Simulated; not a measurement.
# Infrared lines of NiO

NiO (space group Fm3̄m, No. 225), with a = 4.200 Å. Zone-centre modes computed with PBEsol+U by linear response (a plane-wave cutoff of 420 eV and 10 × 10 × 10 k-points), at the computed lattice constants. Each line is drawn with a width of 8 cm⁻¹, chosen for the plot; the lines are those of transverse modes, and the longitudinal ones of polar modes lie higher.

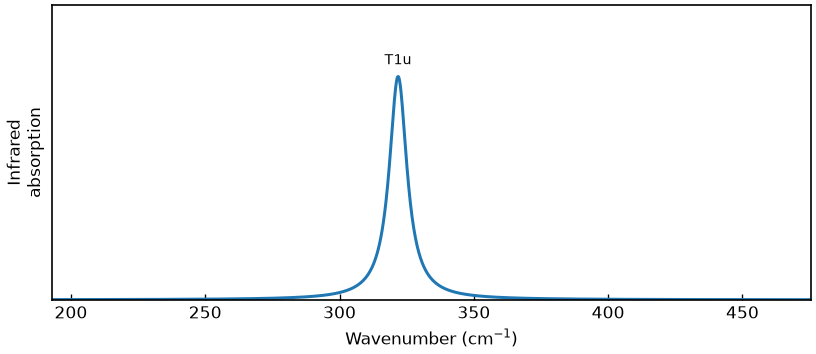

With two atoms in the primitive cell there are 3 optical modes. The two transverse ones lie at 321.8 cm⁻¹; the longitudinal one is lifted by its electric field. The vibrations raise the dielectric constant from 5.40 (electrons alone) to 16.80. By the Lyddane–Sachs–Teller relation the longitudinal partner of the single infrared mode then lies at 568 cm⁻¹.

The run is spin-polarised and ferromagnetic; other magnetic orders weren't compared here.

The run (DFPT phonons, PBEsol+U, spin-polarised, NiO, 2 atoms, k-mesh 10×10×10, cutoff 420 eV) took 2.1 min on 4 threads of Arm Neoverse N1, shared host.
